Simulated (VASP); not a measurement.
# InNi2SbO6 with PBEsol + U: from relaxation to properties, part 4 of 12

Aim: relax InNi2SbO6, then compute properties on the relaxed cell. The start is a computed cell from the Materials Project.

VASP 6.6.1; PBEsol, DFT+U (Ni d 5 eV), spin-polarised from an antiferromagnetic start; plane waves and PAW (In_d, Ni, Sb, O).

Still holding for the runs below: The magnetic state follows from one typed start and may not be the lowest.

So far, gap on the k-mesh (eV): step 2 (full relaxation (PBEsol + U)) 1.58.

### 4. Density, ELF and potential (PBEsol + U)

The relaxed cell gets a fresh self-consistent run, on a basis set for its own volume, to fix the density and to check the remaining stress.

Contents of INCAR:

```
SYSTEM = InNi2SbO6
PREC = Accurate
ENCUT = 520
EDIFF = 1E-06
NELM = 100
ISMEAR = 0
SIGMA = 0.05
LREAL = .FALSE.
ALGO = Normal
GGA = PS
NBANDS = 52
ISPIN = 2
MAGMOM = 0 1 -1 0 0 0 0 0 0 0
LDAU = .TRUE.
LDAUTYPE = 2
LDAUL = -1 2 -1 -1
LDAUU = 0 5 0 0
LDAUJ = 0 0 0 0
LDAUPRINT = 1
LASPH = .TRUE.
LMAXMIX = 4
LORBIT = 11
LWAVE = .FALSE.
LCHARG = .TRUE.
ISIF = 2
LELF = .TRUE.
LVHAR = .TRUE.
```

Contents of POSCAR:

```
InNi2SbO6
1.0
    2.5991060350      1.5006419776      4.6602525691
   -2.5991470921      1.5005708647      4.6602525691
    0.0000410571     -3.0012128423      4.6602525691
In Ni Sb O
1 2 1 6
Direct
    0.2065022235      0.2065022235      0.2065022235
    0.9995977795      0.9995977795      0.9995977795
    0.4944975019      0.4944975019      0.4944975019
    0.6966819362      0.6966819362      0.6966819362
    0.7827743529      0.0912585939      0.4079672835
    0.0912585939      0.4079672835      0.7827743529
    0.4079672835      0.7827743529      0.0912585939
    0.2966428013      0.8790321600      0.6214436973
    0.8790321600      0.6214436973      0.2966428013
    0.6214436973      0.2966428013      0.8790321600
```

Contents of KPOINTS:

```
Automatic mesh
0
Gamma
6 6 6
0 0 0
```

PAW data sets: In_d, Ni, Sb and O (PBE family, release 64).

Command:

```console
$ mpirun -np 8 vasp_std
```

What it wrote:

```text
[banner, memory and clock lines left out]
running    8 mpi-ranks, on    1 nodes
 distrk:  each k-point on    8 cores,    1 groups
 distr:  one band on    1 cores,    8 groups

 POSCAR found type information on POSCAR InNiSbO
 POSCAR found :  4 types and      10 ions
 [... a notice as in an earlier step ...]

 [... a notice as in an earlier step ...]

 LDA part: xc-table for (Slater+PW92), standard interpolation
|                                                                             |
|           W    W    AA    RRRRR   N    N  II  N    N   GGGG   !!!           |
|           W    W   A  A   R    R  NN   N  II  NN   N  G    G  !!!           |
|           W    W  A    A  R    R  N N  N  II  N N  N  G       !!!           |
|           W WW W  AAAAAA  RRRRR   N  N N  II  N  N N  G  GGG   !            |
|           WW  WW  A    A  R   R   N   NN  II  N   NN  G    G                |
|           W    W  A    A  R    R  N    N  II  N    N   GGGG   !!!           |
|                                                                             |
|     The number of bands has been changed from the values supplied in        |
|     The orbitals not found in the WAVECAR file will be initialized with     |
|     random numbers, which is usually adequate. For correlated               |
|     calculations, however, you should redo the groundstate calculation.     |
|     I found NBANDS = 52. Now, NBANDS = 56.                                  |
|                                                                             |

 POSCAR, INCAR and KPOINTS ok, starting setup
 FFT: planning ... GRIDC
 FFT: planning ... GRID_SOFT
 FFT: planning ... GRID
 WAVECAR not read
 entering main loop
       N       E                     dE             d eps       ncg     rms          rms(c)
DAV:   1     0.893059529884E+03    0.89306E+03   -0.32572E+04  9024   0.164E+03
DAV:   2     0.876783612164E+02   -0.80538E+03   -0.73522E+03  9392   0.459E+02
DAV:   3    -0.573800631232E+02   -0.14506E+03   -0.13940E+03 10128   0.191E+02
DAV:   4    -0.652279938787E+02   -0.78479E+01   -0.77476E+01 10760   0.477E+01
DAV:   5    -0.654301894583E+02   -0.20220E+00   -0.20206E+00 10952   0.829E+00    0.297E+01
DAV:   6    -0.597593241432E+02    0.56709E+01   -0.61268E+01 13688   0.835E+01    0.296E+01
DAV:   7    -0.600631522550E+02   -0.30383E+00   -0.11240E+01 11504   0.522E+01    0.134E+01
DAV:   8    -0.603564662104E+02   -0.29331E+00   -0.22932E+00 12216   0.108E+01    0.928E+00
DAV:   9    -0.604240442367E+02   -0.67578E-01   -0.26710E-01 10920   0.899E+00    0.381E+00
DAV:  10    -0.604439808226E+02   -0.19937E-01   -0.86816E-02 16264   0.433E+00    0.995E-01
DAV:  11    -0.604464967921E+02   -0.25160E-02   -0.43112E-02 10736   0.196E+00    0.609E-01
DAV:  12    -0.604477029687E+02   -0.12062E-02   -0.32284E-03 12560   0.826E-01    0.239E-01
DAV:  13    -0.604480558936E+02   -0.35292E-03   -0.10206E-03 13120   0.250E-01    0.660E-02
DAV:  14    -0.604480964281E+02   -0.40534E-04   -0.25431E-04 11032   0.109E-01    0.436E-02
DAV:  15    -0.604481026661E+02   -0.62381E-05   -0.35265E-05 11232   0.885E-02    0.242E-02
DAV:  16    -0.604481143330E+02   -0.11667E-04   -0.25024E-05 13336   0.396E-02    0.987E-03
DAV:  17    -0.604481193550E+02   -0.50220E-05   -0.73474E-06 10088   0.234E-02    0.818E-03
DAV:  18    -0.604481235719E+02   -0.42169E-05   -0.61165E-06  6096   0.202E-02    0.550E-03
DAV:  19    -0.604481274827E+02   -0.39109E-05   -0.87935E-06  8056   0.225E-02    0.387E-03
DAV:  20    -0.604481299747E+02   -0.24919E-05   -0.81890E-06  7704   0.208E-02    0.276E-03
DAV:  21    -0.604481313116E+02   -0.13370E-05   -0.58379E-06  7576   0.166E-02    0.196E-03
DAV:  22    -0.604481318744E+02   -0.56272E-06   -0.37884E-06  5728   0.148E-02
   1 F= -.60448132E+02 E0= -.60448132E+02  d E =-.554220E-13  mag=     0.0000
```

Wall time 61 s (8 MPI ranks of Intel Xeon 6975P-C (Granite Rapids), shared host); peak memory 1.8 GiB; 8.1 min of CPU time.

From OUTCAR (step 4):

```text
The static configuration has the point symmetry C_3 .

 Found     40 irreducible k-points:

   k-points           NKPTS =     40   k-points in BZ     NKDIM =     40   number of bands    NBANDS=     56

   NELECT =      74.0000    total number of electrons

atom =   2  type =  2  l = 2

 onsite density matrix

spin component  1

  0.9990 -0.0271  0.0000 -0.0071 -0.0000
 -0.0271  1.0130 -0.0000 -0.0000 -0.0071
  0.0000 -0.0000  0.9765  0.0000  0.0000
 -0.0071 -0.0000  0.0000  1.0130  0.0271
 -0.0000 -0.0071  0.0000  0.0271  0.9990

spin component  2

  0.6978  0.3665  0.0000  0.0855 -0.0000
  0.3665  0.4650  0.0000 -0.0000  0.0855
  0.0000  0.0000  0.9741 -0.0000  0.0000
  0.0855 -0.0000 -0.0000  0.4650 -0.3665
 -0.0000  0.0855  0.0000 -0.3665  0.6978

 occupancies and eigenvectors

  o =  0.1875  v =  0.0000  0.0000  0.0000  0.0000  0.0000 -0.3338  0.2897 -0.0000  0.7509  0.4908      0.0000  0.0000  0.0000  0.0000  0.0000  0.0000  0.0000  0.0000  0.0000  0.0000
  o =  0.1875  v =  0.0000  0.0000  0.0000  0.0000  0.0000  0.4908 -0.7509 -0.0000  0.2897  0.3338      0.0000  0.0000  0.0000  0.0000  0.0000  0.0000  0.0000  0.0000  0.0000  0.0000
  o =  0.9741  v =  0.0000  0.0000  0.0000  0.0000  0.0000 -0.0000 -0.0000  1.0000  0.0000 -0.0000      0.0000  0.0000  0.0000  0.0000  0.0000  0.0000  0.0000  0.0000  0.0000  0.0000
  o =  0.9753  v =  0.0000  0.0000  0.0000  0.0000  0.0000  0.4527  0.2136 -0.0000  0.5538 -0.6654      0.0000  0.0000  0.0000  0.0000  0.0000  0.0000  0.0000  0.0000  0.0000  0.0000
  o =  0.9753  v =  0.0000  0.0000  0.0000  0.0000  0.0000 -0.6654 -0.5538 -0.0000  0.2136 -0.4527      0.0000  0.0000  0.0000  0.0000  0.0000  0.0000  0.0000  0.0000  0.0000  0.0000
  o =  0.9765  v = -0.0000 -0.0000  1.0000  0.0000 -0.0000  0.0000  0.0000  0.0000  0.0000  0.0000      0.0000  0.0000  0.0000  0.0000  0.0000  0.0000  0.0000  0.0000  0.0000  0.0000
  o =  0.9771  v =  0.4618  0.2214 -0.0000  0.5739 -0.6390  0.0000  0.0000  0.0000  0.0000  0.0000      0.0000  0.0000  0.0000  0.0000  0.0000  0.0000  0.0000  0.0000  0.0000  0.0000
  o =  0.9771  v = -0.6390 -0.5739 -0.0000  0.2214 -0.4618  0.0000  0.0000  0.0000  0.0000  0.0000      0.0000  0.0000  0.0000  0.0000  0.0000  0.0000  0.0000  0.0000  0.0000  0.0000
  o =  1.0348  v =  0.3604 -0.2838 -0.0000 -0.7356 -0.4986  0.0000  0.0000  0.0000  0.0000  0.0000      0.0000  0.0000  0.0000  0.0000  0.0000  0.0000  0.0000  0.0000  0.0000  0.0000
  o =  1.0348  v = -0.4986  0.7356 -0.0000 -0.2838 -0.3604  0.0000  0.0000  0.0000  0.0000  0.0000      0.0000  0.0000  0.0000  0.0000  0.0000  0.0000  0.0000  0.0000  0.0000  0.0000

atom =   3  type =  2  l = 2

 onsite density matrix

spin component  1

  0.7100 -0.3716  0.0000  0.0433  0.0000
 -0.3716  0.4432 -0.0000 -0.0000  0.0433
  0.0000 -0.0000  0.9772  0.0000  0.0000
  0.0433 -0.0000  0.0000  0.4432  0.3716
  0.0000  0.0433  0.0000  0.3716  0.7100

spin component  2

 occupancies and eigenvectors

  o =  0.1794  v =  0.1438  0.2941  0.0000  0.7625 -0.5580  0.0000  0.0000  0.0000  0.0000  0.0000      0.0000  0.0000  0.0000  0.0000  0.0000  0.0000  0.0000  0.0000  0.0000  0.0000
  o =  0.1794  v =  0.5580  0.7625 -0.0000 -0.2941  0.1438  0.0000  0.0000  0.0000  0.0000  0.0000      0.0000  0.0000  0.0000  0.0000  0.0000  0.0000  0.0000  0.0000  0.0000  0.0000
  o =  0.9737  v = -0.2039  0.2074 -0.0000  0.5376  0.7914  0.0000  0.0000  0.0000  0.0000  0.0000      0.0000  0.0000  0.0000  0.0000  0.0000  0.0000  0.0000  0.0000  0.0000  0.0000
  o =  0.9737  v =  0.7914 -0.5376 -0.0000  0.2074  0.2039  0.0000  0.0000  0.0000  0.0000  0.0000      0.0000  0.0000  0.0000  0.0000  0.0000  0.0000  0.0000  0.0000  0.0000  0.0000
  o =  0.9760  v =  0.0000  0.0000  0.0000  0.0000  0.0000 -0.1731  0.2060 -0.0000  0.5339  0.8016      0.0000  0.0000  0.0000  0.0000  0.0000  0.0000  0.0000  0.0000  0.0000  0.0000
  o =  0.9760  v =  0.0000  0.0000  0.0000  0.0000  0.0000  0.8016 -0.5339 -0.0000  0.2060  0.1731      0.0000  0.0000  0.0000  0.0000  0.0000  0.0000  0.0000  0.0000  0.0000  0.0000
  o =  0.9772  v = -0.0000  0.0000 -1.0000 -0.0000 -0.0000  0.0000  0.0000  0.0000  0.0000  0.0000      0.0000  0.0000  0.0000  0.0000  0.0000  0.0000  0.0000  0.0000  0.0000  0.0000
  o =  0.9793  v =  0.0000  0.0000  0.0000  0.0000  0.0000  0.0000 -0.0000  1.0000  0.0000  0.0000      0.0000  0.0000  0.0000  0.0000  0.0000  0.0000  0.0000  0.0000  0.0000  0.0000
  o =  1.0290  v =  0.0000  0.0000  0.0000  0.0000  0.0000  0.1208  0.2952 -0.0000  0.7651 -0.5594      0.0000  0.0000  0.0000  0.0000  0.0000  0.0000  0.0000  0.0000  0.0000  0.0000
  o =  1.0290  v =  0.0000  0.0000  0.0000  0.0000  0.0000 -0.5594 -0.7651 -0.0000  0.2952 -0.1208      0.0000  0.0000  0.0000  0.0000  0.0000  0.0000  0.0000  0.0000  0.0000  0.0000

 E-fermi :   6.1287

 k-point     2 :       0.1667    0.0000    0.0000
  band No.  band energies     occupation
    ...
     33       4.7639      1.00000
     34       4.9524      1.00000
     35       5.1132      1.00000
     36       5.7005      1.00000
     37       5.8160      1.00000
     38       8.0675      0.00000
     39       9.7410      0.00000
     40       9.7911      0.00000
     41      11.1976      0.00000
     42      13.1089      0.00000
    ...

 k-point     5 :       0.1667    0.1667    0.0000
  band No.  band energies     occupation
    ...
     33       4.7458      1.00000
     34       4.9845      1.00000
     35       5.1551      1.00000
     36       5.6762      1.00000
     37       5.7551      1.00000
     38       8.2070      0.00000
     39       9.6911      0.00000
     40       9.8273      0.00000
     41      11.2182      0.00000
     42      13.1038      0.00000
    ...

 k-point     3 :       0.3333    0.0000    0.0000
  band No.  band energies     occupation
    ...
     33       4.6480      1.00000
     34       4.8066      1.00000
     35       4.9937      1.00000
     36       5.4785      1.00000
     37       5.8247      1.00000
     38       9.0276      0.00000
     39       9.8722      0.00000
     40      10.0017      0.00000
     41      11.0582      0.00000
     42      12.9218      0.00000
    ...

  Total        0.0012018      0.0012018     -0.0226046     -0.0003135      0.0000000     -0.0000000
  in kB        0.0176551      0.0176551     -0.3320880     -0.0046059      0.0000000     -0.0000000
  external PRESSURE =      -0.0989259 kB  Pullay stress =       0.0000000 kB

 POSITION                                       TOTAL-FORCE (eV/Angst)
 -----------------------------------------------------------------------------------
      0.00000     -0.00000      2.88706         0.000000     -0.000000      0.005782
      0.00000     -0.00000     13.97513         0.000000     -0.000000      0.003541
      0.00000     -0.00000      6.91345         0.000000      0.000000     -0.006622
      0.00000      0.00000      9.74014         0.000000     -0.000000     -0.000269
      1.79734      0.08721      5.97444         0.005001      0.001363     -0.000666
     -0.82314     -1.60014      5.97444        -0.001320     -0.005013     -0.000666
     -0.97419      1.51293      5.97444        -0.003681      0.003650     -0.000666
     -1.51370     -0.10088      8.37503        -0.001071     -0.003383     -0.000144
      0.66949      1.36134      8.37503        -0.002394      0.002619     -0.000144
      0.84422     -1.26046      8.37503         0.003465      0.000764     -0.000144
 -----------------------------------------------------------------------------------
    total drift:                               -0.000000     -0.000000     -0.000564

  FREE ENERGIE OF THE ION-ELECTRON SYSTEM (eV)
  ---------------------------------------------------
  free  energy   TOTEN  =       -60.4481318744 eV

  energy  without entropy=      -60.4481318744  energy(sigma->0) =      -60.44813187

[... 20 parts as in an earlier step ...]
```

With spin, VASP writes an ELF for each channel.

This step gave:

```
SCF cycles   : 22
bands        : 56
Fermi energy : 6.129 eV
pressure     : -0.009893 GPa
```

Valence electrons inside each PAW sphere by angular momentum. Sphere charges, by row:

```tsv
atom	s (e)	p (e)	d (e)	tot (e)
In1	0.641	0.655	10.07	11.37
Ni2	0.364	0.477	8.27	9.112
Ni3	0.351	0.449	8.245	9.045
Sb4	0.955	1.049	0.271	2.275
O5	1.561	3.445	0	5.006
O6	1.561	3.445	0	5.006
O7	1.561	3.445	0	5.006
O8	1.56	3.461	0	5.021
O9	1.56	3.461	0	5.021
O10	1.56	3.461	0	5.021
```

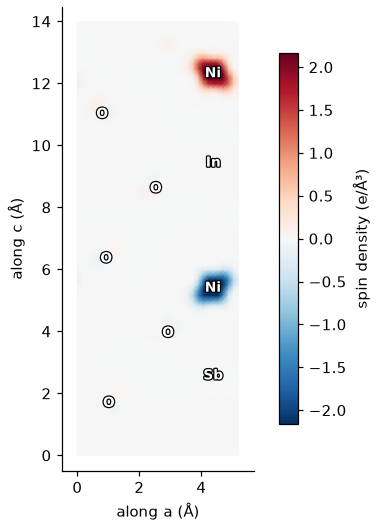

Spin density in the ac plane of the conventional cell at fractional y = 0.000, with atoms of In and Ni and Sb and O within 0.2 Å of it. The map starts off the cell's origin, so that atoms lie inside it.

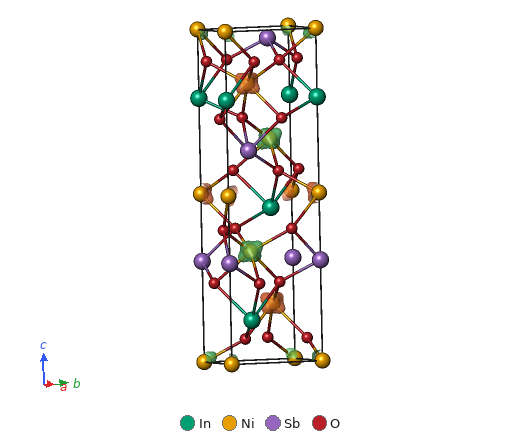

Surfaces of spin density = ±1.1 e/Å³, which hold about 50 % of the integral of its size. The two colours are the two signs. Bonds to atoms that aren't drawn are left out.

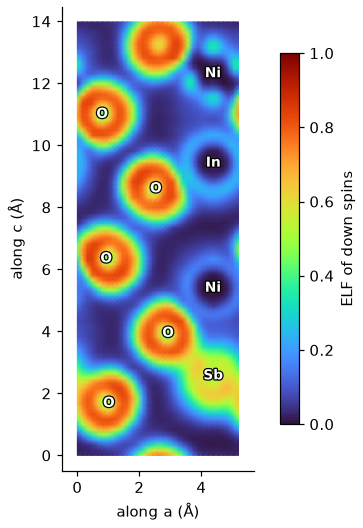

ELF of down spins in the ac plane of the conventional cell at fractional y = 0.000, with atoms of In and Ni and Sb and O within 0.2 Å of it. It is the smooth field of the valence electrons, not physical close to the nuclei. The map starts off the cell's origin, so that atoms lie inside it.

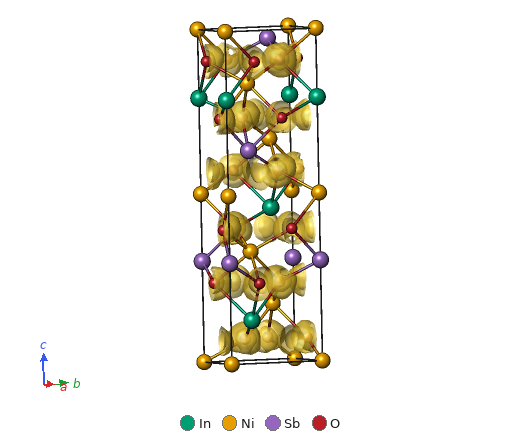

Surface of ELF of down spins = 0.78. Bonds to atoms that aren't drawn are left out.

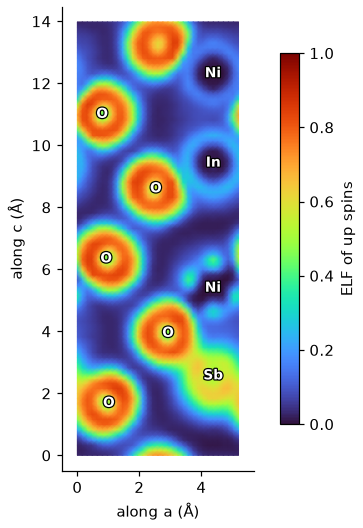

ELF of up spins in the ac plane of the conventional cell at fractional y = 0.000, with atoms of In and Ni and Sb and O within 0.2 Å of it. It is the smooth field of the valence electrons, not physical close to the nuclei. The map starts off the cell's origin, so that atoms lie inside it.

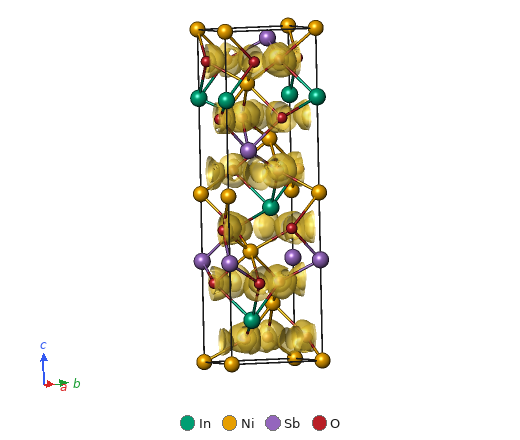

Surface of ELF of up spins = 0.78. Bonds to atoms that aren't drawn are left out.

In this run the pressure is -0.01 GPa, small enough to go on.

(Continued in part 5 of 12.)

[Lines on the potential files, build, host, timing and source positions are cut from VASP's logs without a mark.]

[Logs are printed without paths, hosts, clocks, repeated set-up lines and the standing remarks that a program may print on its own settings, such as how far it seeks lower states.]

[Hosts, paths, dates, database ids (printed as entryN), source tags and the programs' standing remarks are cut or masked in the printed files.]

[A measured line is paired with the nearest computed mode of its activity, which favours agreement.]

[In band tables of VASP the shares of atoms and orbitals are scaled to a sum of 1 inside the atoms' spheres.]
